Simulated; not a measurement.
# Molecular dynamics, with input and output: CH₇BGaN

System: CH₇BGaN, SMILES B[NH][GaH][CH3].
Method: RKS BLYP-d3bjatm/def2-SVP.

The geometry comes from this level: PBE0-D4/def2-TZVP. Figures and captions count atoms from 1; the log counts them from 0 in places.

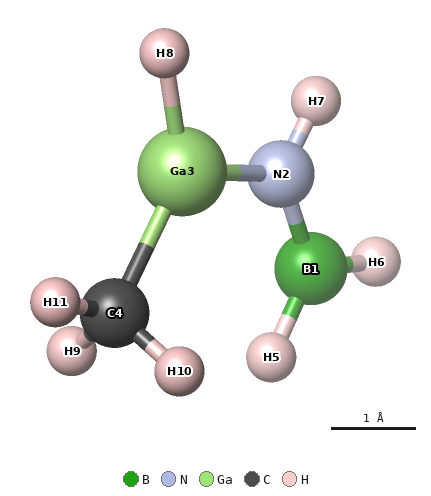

**Figure 1.** The input geometry (ball-and-stick view, seen at a tilt; atoms are numbered from 1 in the order of the input). Sticks mark near contacts.

### The input
```yaml
crystal:
  periodic: [false, false, false]
  atoms:
    - {symbol: B, position_ang: [0.556075, 1.502333, 1.106807]}
    - {symbol: N, position_ang: [1.045123, 0.200074, 0.979346]}
    - {symbol: Ga, position_ang: [0.361165, -1.109862, -0.156246]}
    - {symbol: C, position_ang: [-1.174520, -0.627685, -1.264884]}
    - {symbol: H, position_ang: [-0.387830, 1.838960, 0.443235]}
    - {symbol: H, position_ang: [1.069170, 2.277463, 1.867640]}
    - {symbol: H, position_ang: [1.839432, -0.047174, 1.552907]}
    - {symbol: H, position_ang: [1.115371, -2.483028, -0.093954]}
    - {symbol: H, position_ang: [-1.991042, -0.264037, -0.637359]}
    - {symbol: H, position_ang: [-0.903192, 0.185446, -1.942304]}
    - {symbol: H, position_ang: [-1.529762, -1.472480, -1.855178]}
basis:
  gaussian: {orbitals: def2-SVP}
hamiltonian: {xc: {name: BLYP}, dispersion: d3bjatm}
md: {timestep: 0.5 fs, n_steps: 30, ensemble: nve, temperature: 300, initial_velocities: maxwell_boltzmann, seed: 244}
```

Hardware: 4 threads of AMD EPYC, 23 GiB of memory available, shared host.

Command:
```bash
dft run in.yaml --threads 4 --pin off --events-out ev --progress --plain --max-ram 10444MiB
```

### What the program printed
```
Functional definition: BLYP
  name "BLYP"
  cite "Becke, Phys. Rev. A 38, 3098 (1988) doi:10.1103/PhysRevA.38.3098"
  cite "Lee, Yang & Parr, Phys. Rev. B 37, 785 (1988) doi:10.1103/PhysRevB.37.785"
  parameter beta = 0.0042
  parameter a = 0.04918
  parameter b = 0.132
  parameter c = 0.2533
  parameter d = 0.349
  exchange = b88_x(beta = beta)
  correlation = lyp_c(a = a, b = b, c = c, d = d)
1245 factors; their error is unknown
mean field evaluation 1: about -55669.5967 eV, gradient 9.1e1 eV
mean field evaluation 2: about -55605.8768 eV, gradient 1.7e2 eV
mean field evaluation 4: about -55686.3665 eV, gradient 2.1e1 eV
mean field evaluation 8: about -55687.3554 eV, gradient 1.3e-1 eV
mean field evaluation 16: about -55687.3084 eV, gradient 5.0e-4 eV
mean field -55687.30836906 eV, -2046.4708363496 hartree, gradient 3.5e-5 eV, S^2 0.000000; 0 other end points of the search recorded, 0 dependent functions left out
the calculation of the forces begins
reference -55687.30872942 eV, -2046.4708495926 hartree; 28, 28 occupied and 81, 81 virtual orbitals, 1245 factors
md step     0: t =     0.00 fs  T =   300.0 K  F+E_penalty+E_count = -55687.71718364 eV  E_kin = 0.349002 eV  conserved = -55687.36818164 eV  (29 SCF iters)
these checks for a lower state are left out or cut short: starts, cluster_reference, orbital_swaps, neighbouring_geometries, increment
1245 factors; their error is unknown
mean field -55687.29552841 eV, -2046.4703644645 hartree, gradient 9.3e-6 eV, S^2 0.000000; 0 other end points of the search recorded, 0 dependent functions left out
the calculation of the forces begins
reference -55687.29588844 eV, -2046.4703776951 hartree; 28, 28 occupied and 81, 81 virtual orbitals, 1245 factors
md step     1: t =     0.50 fs  T =   289.3 K  F+E_penalty+E_count = -55687.70458687 eV  E_kin = 0.336588 eV  conserved = -55687.36799901 eV  (31 SCF iters)
[... from here on the SCF iterations and repeated set-up lines of each step are left out, up to the last step ...]
md step     2: t =     1.00 fs  T =   277.6 K  F+E_penalty+E_count = -55687.69078503 eV  E_kin = 0.322886 eV  conserved = -55687.36789948 eV  (31 SCF iters)
md step     3: t =     1.50 fs  T =   265.9 K  F+E_penalty+E_count = -55687.67729466 eV  E_kin = 0.309389 eV  conserved = -55687.36790538 eV  (31 SCF iters)
md step     4: t =     2.00 fs  T =   254.5 K  F+E_penalty+E_count = -55687.66405095 eV  E_kin = 0.296064 eV  conserved = -55687.36798737 eV  (30 SCF iters)
md step     5: t =     2.50 fs  T =   242.2 K  F+E_penalty+E_count = -55687.64984340 eV  E_kin = 0.281759 eV  conserved = -55687.36808429 eV  (32 SCF iters)
md step     6: t =     3.00 fs  T =   227.9 K  F+E_penalty+E_count = -55687.63323842 eV  E_kin = 0.265103 eV  conserved = -55687.36813497 eV  (32 SCF iters)
md step     7: t =     3.50 fs  T =   210.9 K  F+E_penalty+E_count = -55687.61351085 eV  E_kin = 0.245406 eV  conserved = -55687.36810456 eV  (32 SCF iters)
md step     8: t =     4.00 fs  T =   191.9 K  F+E_penalty+E_count = -55687.59118602 eV  E_kin = 0.223193 eV  conserved = -55687.36799310 eV  (32 SCF iters)
md step     9: t =     4.50 fs  T =   172.1 K  F+E_penalty+E_count = -55687.56804477 eV  E_kin = 0.200215 eV  conserved = -55687.36782972 eV  (32 SCF iters)
md step    10: t =     5.00 fs  T =   153.9 K  F+E_penalty+E_count = -55687.54667765 eV  E_kin = 0.179020 eV  conserved = -55687.36765803 eV  (32 SCF iters)
md step    11: t =     5.50 fs  T =   139.5 K  F+E_penalty+E_count = -55687.52980475 eV  E_kin = 0.162283 eV  conserved = -55687.36752147 eV  (32 SCF iters)
md step    12: t =     6.00 fs  T =   130.8 K  F+E_penalty+E_count = -55687.51959090 eV  E_kin = 0.152139 eV  conserved = -55687.36745233 eV  (32 SCF iters)
md step    13: t =     6.50 fs  T =   128.7 K  F+E_penalty+E_count = -55687.51713429 eV  E_kin = 0.149669 eV  conserved = -55687.36746486 eV  (32 SCF iters)
md step    14: t =     7.00 fs  T =   133.0 K  F+E_penalty+E_count = -55687.52223794 eV  E_kin = 0.154684 eV  conserved = -55687.36755348 eV  (32 SCF iters)
md step    15: t =     7.50 fs  T =   142.5 K  F+E_penalty+E_count = -55687.53349963 eV  E_kin = 0.165805 eV  conserved = -55687.36769458 eV  (32 SCF iters)
md step    16: t =     8.00 fs  T =   155.4 K  F+E_penalty+E_count = -55687.54868897 eV  E_kin = 0.180836 eV  conserved = -55687.36785297 eV  (32 SCF iters)
md step    17: t =     8.50 fs  T =   169.6 K  F+E_penalty+E_count = -55687.56530767 eV  E_kin = 0.197316 eV  conserved = -55687.36799131 eV  (32 SCF iters)
md step    18: t =     9.00 fs  T =   183.2 K  F+E_penalty+E_count = -55687.58117458 eV  E_kin = 0.213093 eV  conserved = -55687.36808197 eV  (30 SCF iters)
md step    19: t =     9.50 fs  T =   194.9 K  F+E_penalty+E_count = -55687.59485631 eV  E_kin = 0.226741 eV  conserved = -55687.36811491 eV  (32 SCF iters)
md step    20: t =    10.00 fs  T =   204.3 K  F+E_penalty+E_count = -55687.60581939 eV  E_kin = 0.237720 eV  conserved = -55687.36809985 eV  (32 SCF iters)
md step    21: t =    10.50 fs  T =   211.7 K  F+E_penalty+E_count = -55687.61428111 eV  E_kin = 0.246221 eV  conserved = -55687.36805975 eV  (31 SCF iters)
md step    22: t =    11.00 fs  T =   217.3 K  F+E_penalty+E_count = -55687.62084684 eV  E_kin = 0.252824 eV  conserved = -55687.36802286 eV  (32 SCF iters)
md step    23: t =    11.50 fs  T =   221.8 K  F+E_penalty+E_count = -55687.62606742 eV  E_kin = 0.258053 eV  conserved = -55687.36801423 eV  (32 SCF iters)
md step    24: t =    12.00 fs  T =   225.2 K  F+E_penalty+E_count = -55687.63005543 eV  E_kin = 0.262008 eV  conserved = -55687.36804725 eV  (31 SCF iters)
md step    25: t =    12.50 fs  T =   227.1 K  F+E_penalty+E_count = -55687.63228986 eV  E_kin = 0.264174 eV  conserved = -55687.36811632 eV  (31 SCF iters)
md step    26: t =    13.00 fs  T =   226.5 K  F+E_penalty+E_count = -55687.63171291 eV  E_kin = 0.263517 eV  conserved = -55687.36819567 eV  (31 SCF iters)
md step    27: t =    13.50 fs  T =   222.5 K  F+E_penalty+E_count = -55687.62712822 eV  E_kin = 0.258880 eV  conserved = -55687.36824850 eV  (32 SCF iters)
md step    28: t =    14.00 fs  T =   214.5 K  F+E_penalty+E_count = -55687.61775927 eV  E_kin = 0.249516 eV  conserved = -55687.36824375 eV  (32 SCF iters)
md step    29: t =    14.50 fs  T =   202.5 K  F+E_penalty+E_count = -55687.60371741 eV  E_kin = 0.235547 eV  conserved = -55687.36817090 eV  (32 SCF iters)
these checks for a lower state are left out or cut short: starts, cluster_reference, orbital_swaps, neighbouring_geometries, increment
1245 factors; their error is unknown
mean field -55687.17896558 eV, -2046.4660808594 hartree, gradient 1.1e-5 eV, S^2 0.000000; 0 other end points of the search recorded, 0 dependent functions left out
the calculation of the forces begins
reference -55687.17932835 eV, -2046.4660941911 hartree; 28, 28 occupied and 81, 81 virtual orbitals, 1245 factors
1245 factors; their error is unknown
mean field evaluation 256: about -55687.1098 eV, gradient 6.4e0 eV
mean field -55687.17896558 eV, -2046.4660808594 hartree, gradient 1.1e-5 eV, S^2 0.000000; 1 other end points of the search recorded, 0 dependent functions left out
the calculation of the forces begins
reference -55687.17932835 eV, -2046.4660941911 hartree; 28, 28 occupied and 81, 81 virtual orbitals, 1245 factors
md step    30: t =    15.00 fs  T =   187.5 K  F+E_penalty+E_count = -55687.58616082 eV  E_kin = 0.218117 eV  conserved = -55687.36804410 eV  (30 SCF iters)
```

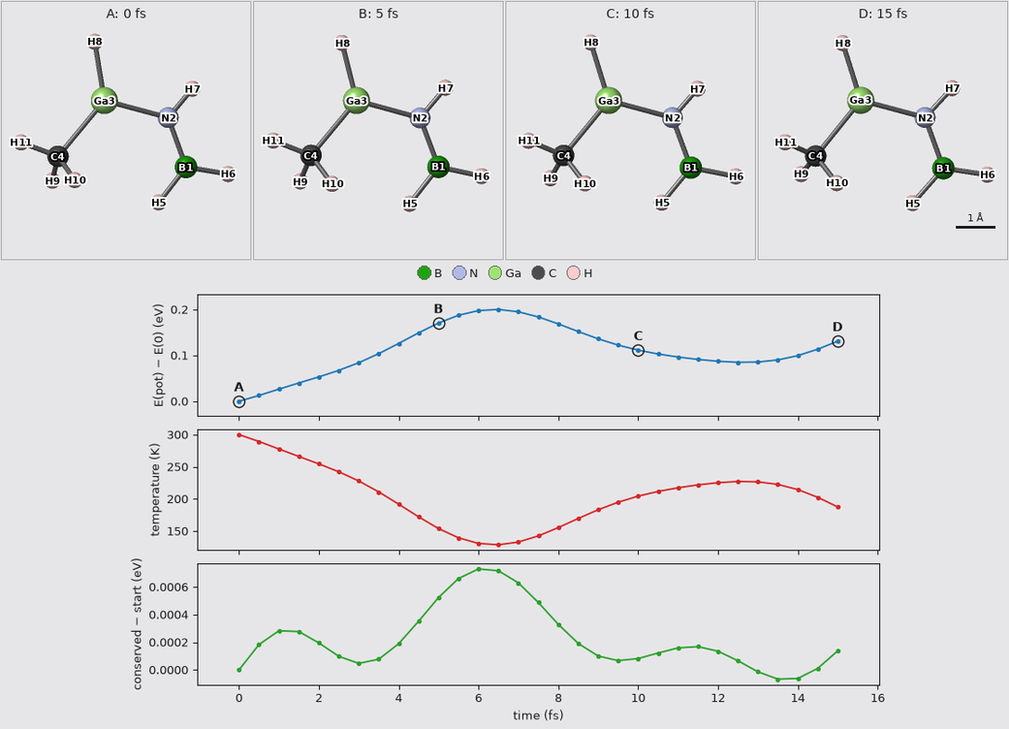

**Figure 2.** Frames of the molecular dynamics (ball-and-stick, seen at a tilt) above the curves, on which the letters mark them. The trajectory kept here has 31 frames over 15 fs. The temperature starts at 300 K, ranges from 129 to 300 K and averages 200 K over the second half. The potential energy ends 0.131 eV above its first value. The conserved quantity stays within 0.0008 eV. After an unweighted best fit of the last frame on the first, the root-mean-square displacement is 0.20 Å, and H11 has moved furthest (0.35 Å).

```
Total energy: -55687.58652359 eV, -2046.4810583401 hartree
Atom 0 at     0.548724     1.539706     1.111804 Å, force    -0.123634    -1.252148    -0.380606 eV/Å
Atom 1 at     1.054350     0.202908     0.972776 Å, force     0.712392     0.672913     0.433646 eV/Å
Atom 2 at     0.354002    -1.117465    -0.149959 Å, force     0.157488    -0.567062    -0.035748 eV/Å
Atom 3 at    -1.150264    -0.619064    -1.265801 Å, force    -0.020172     0.166197    -0.939534 eV/Å
Atom 4 at    -0.539785     1.793662     0.620276 Å, force     0.137853     0.056819     0.028061 eV/Å
Atom 5 at     1.188928     2.347656     1.703235 Å, force     0.266233     0.476646     0.339368 eV/Å
Atom 6 at     1.984789     0.005822     1.406867 Å, force    -0.675696     0.178760    -0.189407 eV/Å
Atom 7 at     0.953748    -2.585033    -0.233906 Å, force     0.222191     0.127082     0.217054 eV/Å
Atom 8 at    -2.060228    -0.533381    -0.632528 Å, force    -0.037599     0.093657    -0.425062 eV/Å
Atom 9 at    -0.905388     0.325005    -1.800553 Å, force    -0.290470     0.245672     0.458186 eV/Å
Atom 10 at    -1.252855    -1.335556    -2.114667 Å, force    -0.348586    -0.198536     0.494041 eV/Å
Dipole moment:     0.103046    -0.232762    -0.079785 e Å
```

### Trajectory as extended XYZ (Å, eV, eV/Å), 9 of the 31 frames kept, from step=0 to step=30
```
11
Properties=species:S:1:pos:R:3:forces:R:3 step=0 time_fs=0.0 energy=-55687.71718 temperature=300.0
B     0.5561    1.5023    1.1068   -0.1022   0.2525   0.0182
N     1.0451    0.2001    0.9793   -0.1264  -0.0095  -0.1096
Ga    0.3612   -1.1099   -0.1562    0.0107  -0.3532  -0.1395
C    -1.1745   -0.6277   -1.2649    0.0988  -0.0608   0.0672
H    -0.3878    1.8390    0.4432   -0.2846   0.1203  -0.1920
H     1.0692    2.2775    1.8676    0.1617   0.2484   0.2415
H     1.8394   -0.0472    1.5529    0.5554  -0.1876   0.3943
H     1.1154   -2.4830   -0.0940    0.1078  -0.1699   0.0198
H    -1.9910   -0.2640   -0.6374   -0.3955   0.1842   0.3226
H    -0.9032    0.1854   -1.9423    0.1473   0.4073  -0.3268
H    -1.5298   -1.4725   -1.8552   -0.1729  -0.4317  -0.2956
11
Properties=species:S:1:pos:R:3:forces:R:3 step=4 time_fs=2.0 energy=-55687.66405 temperature=254.5
B     0.5609    1.5013    1.1089   -0.7939   0.3831  -0.4437
N     1.0404    0.2008    0.9755    0.2868  -0.2001   0.0823
Ga    0.3603   -1.1098   -0.1554   -0.1085  -0.3183  -0.0665
C    -1.1604   -0.6309   -1.2648   -0.4254   0.0677   0.3399
H    -0.4225    1.8421    0.4632    0.0946  -0.0616   0.0341
H     1.0675    2.2946    1.8326    0.3799   0.3964   0.4619
H     1.8605   -0.0461    1.5236    0.3436  -0.0944   0.2631
H     1.0698   -2.4975   -0.1279    0.2181  -0.2437   0.0623
H    -2.0204   -0.2851   -0.6789   -0.2481   0.0592   0.5325
H    -0.9142    0.2452   -1.8650    0.2312   0.2413  -0.6827
H    -1.5201   -1.4858   -1.8404    0.0215  -0.2299  -0.5830
11
Properties=species:S:1:pos:R:3:forces:R:3 step=8 time_fs=4.0 energy=-55687.59119 temperature=191.9
B     0.5630    1.5017    1.1096   -1.0023   0.7457  -0.4070
N     1.0366    0.2010    0.9720    1.1213  -0.4136   0.5585
Ga    0.3593   -1.1098   -0.1546   -0.1119  -0.4581   0.0057
C    -1.1477   -0.6339   -1.2638   -1.2561   0.6054   0.0698
H    -0.4540    1.8430    0.4842    0.3624  -0.1801   0.1730
H     1.0794    2.3255    1.8139    0.2943   0.1312   0.2752
H     1.8931   -0.0481    1.5034   -0.3713   0.1454  -0.1615
H     1.0323   -2.5208   -0.1595    0.2394  -0.1588   0.0962
H    -2.0579   -0.3043   -0.7013    0.3293  -0.1947   0.3436
H    -0.9171    0.3120   -1.8121    0.0794  -0.5846  -0.4694
H    -1.5092   -1.5066   -1.8467    0.3156   0.3622  -0.4840
11
Properties=species:S:1:pos:R:3:forces:R:3 step=11 time_fs=5.5 energy=-55687.52980 temperature=139.5
B     0.5623    1.5036    1.1091   -0.8116   0.9639  -0.1529
N     1.0355    0.2005    0.9702    1.3553  -0.3619   0.6844
Ga    0.3585   -1.1100   -0.1540   -0.0578  -0.6374   0.0427
C    -1.1407   -0.6349   -1.2628   -1.6935   0.8991  -0.1637
H    -0.4692    1.8396    0.5039    0.3819  -0.1868   0.1668
H     1.0958    2.3526    1.8071    0.1103  -0.2119   0.0087
H     1.9102   -0.0467    1.4854   -0.5805   0.2192  -0.2506
H     1.0101   -2.5425   -0.1808    0.2123  -0.0142   0.1216
H    -2.0792   -0.3229   -0.7089    0.6534  -0.3054   0.1995
H    -0.9169    0.3495   -1.7847   -0.0209  -1.0643  -0.3110
H    -1.4939   -1.5146   -1.8638    0.4512   0.6997  -0.3454
11
Properties=species:S:1:pos:R:3:forces:R:3 step=15 time_fs=7.5 energy=-55687.53350 temperature=142.5
B     0.5590    1.5092    1.1081   -0.2819   0.8737   0.2047
N     1.0373    0.1989    0.9695    0.8673   0.0414   0.4346
Ga    0.3575   -1.1107   -0.1532    0.0291  -0.8689   0.0581
C    -1.1360   -0.6338   -1.2620   -1.6920   0.8576  -0.2873
H    -0.4776    1.8290    0.5352    0.1540  -0.0917   0.0267
H     1.1208    2.3806    1.7977   -0.1018  -0.5424  -0.2490
H     1.9155   -0.0379    1.4542   -0.1453   0.1087   0.0384
H     0.9874   -2.5711   -0.2051    0.1614   0.1988   0.1570
H    -2.0862   -0.3577   -0.7123    0.6167  -0.2749   0.1859
H    -0.9172    0.3644   -1.7589   -0.0345  -1.0331  -0.3074
H    -1.4587   -1.5021   -1.8981    0.4271   0.7307  -0.2617
11
Properties=species:S:1:pos:R:3:forces:R:3 step=19 time_fs=9.5 energy=-55687.59486 temperature=194.9
B     0.5547    1.5178    1.1078    0.2880   0.3363   0.3894
N     1.0414    0.1976    0.9699    0.0171   0.5643   0.0424
Ga    0.3565   -1.1117   -0.1523    0.0945  -0.9971   0.0372
C    -1.1366   -0.6301   -1.2621   -1.0790   0.3096  -0.1898
H    -0.4806    1.8152    0.5673   -0.2209   0.0548  -0.1694
H     1.1424    2.3889    1.7795   -0.1604  -0.5496  -0.2734
H     1.9162   -0.0252    1.4249    0.5659  -0.0723   0.4352
H     0.9710   -2.5923   -0.2234    0.1310   0.3428   0.1898
H    -2.0712   -0.4026   -0.7081    0.0723  -0.1068   0.3532
H    -0.9185    0.3423   -1.7454    0.0766  -0.2093  -0.5003
H    -1.4076   -1.4630   -1.9428    0.2150   0.3271  -0.3143
11
Properties=species:S:1:pos:R:3:forces:R:3 step=22 time_fs=11.0 energy=-55687.62085 temperature=217.3
B     0.5520    1.5251    1.1085    0.4978  -0.2135   0.3232
N     1.0446    0.1975    0.9703   -0.1036   0.7665   0.0272
Ga    0.3557   -1.1129   -0.1517    0.1290  -0.9957   0.0072
C    -1.1395   -0.6265   -1.2626   -0.5211  -0.2040  -0.1082
H    -0.4874    1.8058    0.5877   -0.3937   0.1280  -0.2466
H     1.1548    2.3815    1.7592   -0.0815  -0.3312  -0.1386
H     1.9287   -0.0170    1.4126    0.5441  -0.0650   0.4206
H     0.9621   -2.6000   -0.2324    0.1320   0.3723   0.2089
H    -2.0568   -0.4394   -0.6964   -0.3791   0.0147   0.4371
H    -0.9178    0.3186   -1.7474    0.1577   0.5733  -0.6070
H    -1.3635   -1.4246   -1.9840    0.0184  -0.0455  -0.3238
11
Properties=species:S:1:pos:R:3:forces:R:3 step=26 time_fs=13.0 energy=-55687.63171 temperature=226.5
B     0.5499    1.5340    1.1102    0.2954  -0.9053  -0.0349
N     1.0489    0.1992    0.9711    0.4484   0.7526   0.3269
Ga    0.3548   -1.1150   -0.1508    0.1594  -0.8540  -0.0280
C    -1.1447   -0.6223   -1.2636   -0.1027  -0.3300  -0.3538
H    -0.5090    1.7974    0.6070   -0.2632   0.1248  -0.1667
H     1.1694    2.3621    1.7284    0.1372   0.1398   0.1553
H     1.9604   -0.0074    1.4087   -0.2170   0.1031   0.0384
H     0.9547   -2.5981   -0.2374    0.1648   0.3001   0.2218
H    -2.0503   -0.4878   -0.6673   -0.4731   0.0784   0.1759
H    -0.9121    0.3067   -1.7692    0.0445   0.8660  -0.2884
H    -1.3045   -1.3753   -2.0489   -0.1937  -0.2756  -0.0465
11
Properties=species:S:1:pos:R:3:forces:R:3 step=30 time_fs=15.0 energy=-55687.58616 temperature=187.5
B     0.5487    1.5397    1.1118   -0.1236  -1.2521  -0.3806
N     1.0543    0.2029    0.9728    0.7124   0.6729   0.4336
Ga    0.3540   -1.1175   -0.1500    0.1575  -0.5671  -0.0357
C    -1.1503   -0.6191   -1.2658   -0.0202   0.1662  -0.9395
H    -0.5398    1.7937    0.6203    0.1379   0.0568   0.0281
H     1.1889    2.3477    1.7032    0.2662   0.4766   0.3394
H     1.9848    0.0058    1.4069   -0.6757   0.1788  -0.1894
H     0.9537   -2.5850   -0.2339    0.2222   0.1271   0.2171
H    -2.0602   -0.5334   -0.6325   -0.0376   0.0937  -0.4251
H    -0.9054    0.3250   -1.8006   -0.2905   0.2457   0.4582
H    -1.2529   -1.3356   -2.1147   -0.3486  -0.1985   0.4940
```

### Results in brief

```tsv
quantity	value
outcome	finished
mean temperature over the second half	200 K
trajectory	30 steps, 15 fs
ensemble	nve
temperature in the input	300 K
time step	0.5 fs
potential energy (last step)	−55687.5865 eV
mean-field energy (last step)	−55687.1793 eV
dispersion energy (last step)	−0.4072 eV
SCF solution under orbital rotations (last step)	stable
largest force (length of the vector) (last step)	1.315 eV/Å
dipole moment (last step)	1.28 D
wall time	26 s (CPU time 95 s)
peak memory	0.43 GiB
```

### Remarks

So short a trajectory is not equilibrated.
